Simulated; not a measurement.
# TiRu (Pm-3m): from the cell to its phonons, part 2 of 2

Aim: the phonons of TiRu (Pm-3m) at a cell relaxed beforehand at this level. After the zone centre comes a 4×4×4 q mesh on a 16×16×16 k mesh.

DFT PBEsol, scalar-relativistic, plane waves, PAW; PAW set soft_1.

So far. Step 2 (Linear response at the zone centre): Before it was imposed, the acoustic sum rule was missed by 7.8e-5 eV/Å². Small misses are needed for a sound result but don't prove that mesh and cutoff are converged. The lowest optical mode is real, 230 cm⁻¹.

## Step 3: The dispersion (continued)

The partial phonon density of states has structure finer than the step of the table below, so its rows give means over 25 cm⁻¹, whole bins alone (the curve runs from -10 to 400 cm⁻¹). Peaks (cm⁻¹: height): Ru 206.8: 0.0565; Ti 193.9: 0.0203, 232.6: 0.0199, 245.5: 0.0177, 268.8: 0.0203, 292.0: 0.0289.

Phonopy on the run's constants, 19x19x19 mesh, Gaussian sigma 2.9 cm-1. Interpolated from a 4×4×4 q mesh. The partial phonon density of states by wavenumber; means over each step; values in 1/cm⁻¹/cell:

```csv
wavenumber (cm⁻¹),Ru,Ti
25,2.2e-4,1.0e-4
50,8.8e-4,4.0e-4
75,0.00203,8.9e-4
100,0.00362,0.00155
125,0.00653,0.00267
150,0.0121,0.00415
175,0.0244,0.00614
200,0.0432,0.0175
225,0.0179,0.0167
250,0.00462,0.0157
275,0.00280,0.0204
300,0.00138,0.0210
325,2.5e-4,0.00770
350,6.4e-5,0.00392
375,5.5e-6,0.00116
```

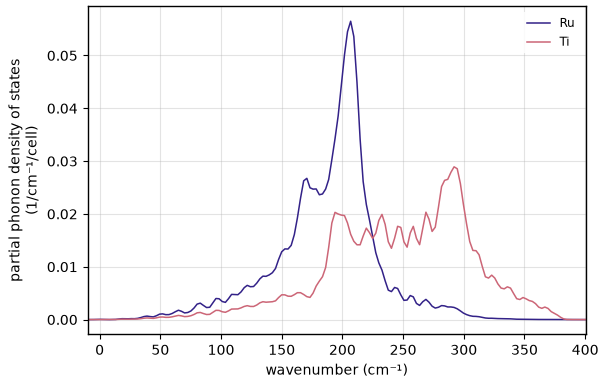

Partial phonon density of states against wavenumber.

Second derivatives of the energy by pair, one row for each kind of neighbour of each atom listed. Each entry sums the pair over the periodic images of the supercell that the q mesh stands for, and in a polar crystal it holds the long-range dipole part too. Force constants by pair, by row:

```csv
atom,neighbour,distance (Å),third of the trace (eV/Å²),along the pair's line (eV/Å²)
Ti1,itself,0,11.36,–
Ti1,Ru,2.638,-0.9209,-1.826
Ti1,Ti,3.046,-0.4603,-2.681
Ti1,Ti,4.308,-0.0841,-0.6289
Ti1,Ru,5.051,0.0372,0.0927
Ti1,Ti,5.276,-0.1273,-0.3722
Ti1,Ti,6.092,-0.0098,0.0132
Ti1,Ru,6.638,-0.0012,0.0052
Ti1,Ti,6.811,0.0038,0.0136
Ru2,itself,0,13.84,–
Ru2,Ti,2.638,-0.9209,-1.826
Ru2,Ru,3.046,-0.9676,-2.188
Ru2,Ru,4.308,-0.0855,-0.2926
Ru2,Ti,5.051,0.0372,0.0927
Ru2,Ru,5.276,-0.0966,-0.3414
Ru2,Ru,6.092,0.0039,-0.2762
Ru2,Ti,6.638,-0.0012,0.0052
Ru2,Ru,6.811,1.00e-4,-0.006
```

Harmonic thermodynamic functions per atom, from the density of states. Interpolated from a 4×4×4 q mesh. Thermodynamic functions, by row:

```csv
T (K),F_vib (meV/atom),S (J/mol-atom/K),C_V (J/mol-atom/K)
0,40.5,0,0
50,40.39,0.944,3.01
100,38.75,5.871,11.99
200,26.53,17.34,20.25
300,3.8,26.1,22.68
400,-26.85,32.77,23.63
500,-63.67,38.1,24.09
600,-105.5,42.51,24.34
700,-151.6,46.28,24.5
800,-201.3,49.56,24.6
900,-254.2,52.46,24.67
1000,-309.9,55.06,24.72
```

Harmonic mean-square displacement, third of the trace. Interpolated from a 4×4×4 q mesh. Mean square displacements, by row:

```csv
T (K),Ti1 U_eq (Å²),Ru2 U_eq (Å²)
0,0.00155,9.60e-4
100,0.00185,0.00126
300,0.0037,0.00284
600,0.007,0.00549
```

Symmetry leaves 10 wavevectors to solve. The lowest mode among them, the acoustic zeros apart, lies at q = (0, 0, 0.25) and is real, 89.0 cm⁻¹.

## Step 4: Another isotope, element Ru, natural mass 101.07 amu

An isotope changes the mass and not the force constants, so no new electronic calculation is needed; the shifts show which modes move this element.

The same force constants with the mass of Ru changed from 101.070 to 103.905 u (phonopy, no LO-TO term). Both lists are sorted by frequency; levels can cross, so a row need not hold one and the same mode. Modes under 3 cm⁻¹ are left out. Isotope shifts, by row:

```csv
q,rank,natural mass (cm⁻¹),changed mass (cm⁻¹)
0 0 0,4,229.9,228.8
0 0 0,5,229.9,228.8
0 0 0,6,229.9,228.8
0 0 0.25,1,89.05,88.22
0 0 0.25,2,89.05,88.22
0 0 0.25,3,165.2,163.2
0 0 0.25,4,219.6,218.6
0 0 0.25,5,219.6,218.6
0 0 0.25,6,310.6,310.1
0 0 -0.5,1,168.1,165.8
0 0 -0.5,2,168.1,165.8
0 0 -0.5,3,171.2,171.2
0 0 -0.5,4,171.2,171.2
0 0 -0.5,5,222.3,219.3
0 0 -0.5,6,379.9,379.9
0 0.25 0.25,1,121.9,120.7
0 0.25 0.25,2,140.2,138.7
0 0.25 0.25,3,195.7,193.1
0 0.25 0.25,4,208.9,208
0 0.25 0.25,5,264.8,264
0 0.25 0.25,6,292.6,292.4
```

A mode of this element alone would shift by -1.37 %. The highest zone-centre frequency without the field goes from 229.9 to 228.8 cm⁻¹ (-0.4 %). The product of the frequency ratios over all optical modes at Γ is 0.987; the product rule, (m/m′)^(3k/2) (M′/M)^(3/2) with k = 1 such atoms and M the mass of the cell, gives 0.987.

## Step 5: Another isotope, element Ti, natural mass 47.867 amu

The same for Ti, from 47.87 to 49.94 u.

A mode of this element alone would shift by -2.10 %. The highest zone-centre frequency without the field goes from 229.9 to 226.6 cm⁻¹ (-1.4 %). The product of the frequency ratios over all optical modes at Γ is 0.958; the product rule, (m/m′)^(3k/2) (M′/M)^(3/2) with k = 1 such atoms and M the mass of the cell, gives 0.958.

## Step 6: Results

```
space group (within 0.01 Å)                             : Pm-3m
volume per atom                                         : 14.1 Å³
electronic character                                    : no gap on this mesh
highest optical mode at the zone centre (no LO-TO term) : 230 cm⁻¹
lowest optical zone-centre mode                         : 230 cm⁻¹
lowest mode on the q mesh (acoustic modes at Γ apart)   : 89.0 cm⁻¹
highest frequency on the path or at a solved wavevector : 380 cm⁻¹
zero-point energy per atom                              : 40.5 meV
heat capacity at 300 K                                  : 22.7 J/(mol atoms K)
vibrational entropy at 300 K                            : 26.1 J/(mol atoms K)
Debye temperature (second moment)                       : 419 K
imaginary modes on the 4×4×4 q mesh                     : none
```

What this shows: The structure is a minimum as far as tested: no mode is imaginary at the 10 irreducible wavevectors of the 4×4×4 mesh, and the softest away from the acoustic zeros lies at 89 cm⁻¹. The optical modes at Γ form one degenerate level at 230 cm⁻¹. The highest mode in this list at Γ, 229.9 cm⁻¹, has its largest share on Ti (68 % of the kinetic energy). With no gap, or one that is small against the smearing, the frequencies hang on the k mesh and the smearing, most of all near Kohn anomalies. The PAW files were made for PBE and serve the other functionals too. These are harmonic frequencies at zero temperature: anharmonic shifts, linewidths and thermal expansion are left out.

Measured cost: 3.3 min on 4 threads of AMD EPYC 9R45 (Zen 5), shared host (DFPT phonons, PBEsol, TiRu, 2 atoms, k-mesh 16×16×16, cutoff 420 eV, q-mesh 4×4×4).

[Logs are printed without paths, hosts, clocks, repeated set-up lines and the standing remarks that a program may print on its own settings, such as how far it seeks lower states.]

[Hosts, paths, dates, database ids (printed as entryN), source tags and the programs' standing remarks are cut or masked in the printed files.]
